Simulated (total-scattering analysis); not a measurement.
# The zinc-blende solid solution Zn(Te₀.₆₄,S₀.₃₆) on heating

512 atoms of the zinc-blende solid solution Zn(Te₀.₆₄,S₀.₃₆) were heated step by step at zero pressure. The method: classical molecular dynamics, Stillinger-Weber II-VI potential (Zhou et al., Phys. Rev. B 88, 085309 (2013)). Each point is an average over 5.2 ps; the energy holds the mean potential energy and 3/2 kT of motion.

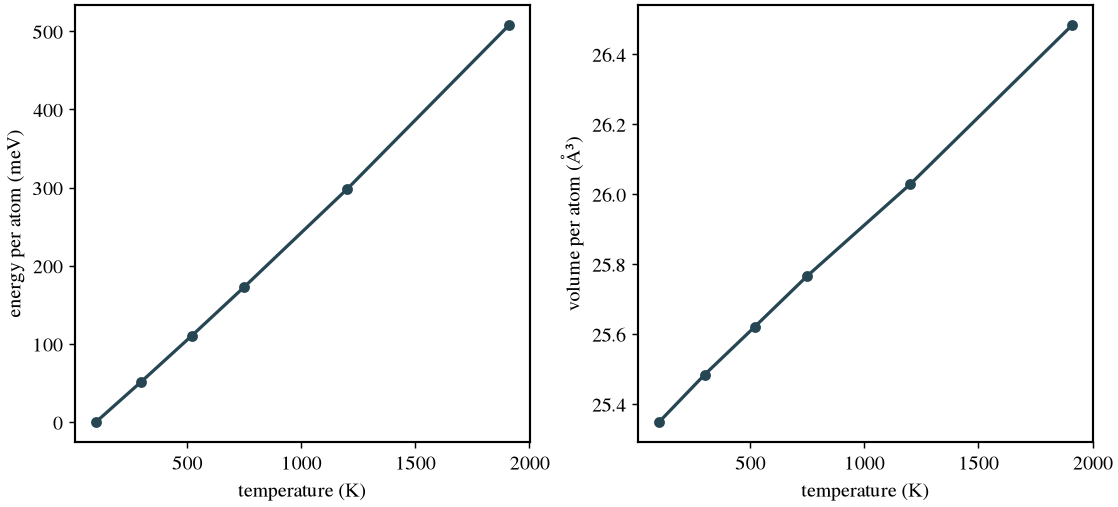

In the crystal the energy rises in a nearly straight line. Up to 750 K its slope is 3.09 k per atom (k is Boltzmann's constant). Classical mechanics gives 3 k for atoms on harmonic springs, half in motion and half in the springs: the rule of Dulong and Petit. Quantum effects, which this run leaves out, would lower it at low temperature. The volume per atom grows with it. A straight line up to 750 K means a linear expansion coefficient of 8.4 × 10⁻⁶ per K (a third of the relative slope of the volume). That is this potential's value, not a measured one. None of the runs shown melted in its few picoseconds. A small perfect crystal without a surface can be heated well beyond its melting point before it melts.

| T (K) | state | energy from the first point (meV/atom) | volume (Å³/atom) |
| --- | --- | --- | --- |
| 100 | crystal | 0.0 | 25.349 |
| 300 | crystal | 52.0 | 25.484 |
| 520 | crystal | 110.4 | 25.621 |
| 750 | crystal | 172.8 | 25.767 |
| 1200 | crystal | 297.8 | 26.028 |
| 1910 | crystal | 507.7 | 26.483 |

Values given without a source come from calculations.

Measured cost: 14 s on 1 thread of AMD EPYC 9B45 (Zen 5), shared host (LAMMPS, dynamics of 29500 steps in all, Zn256Te165S91, 512 atoms).
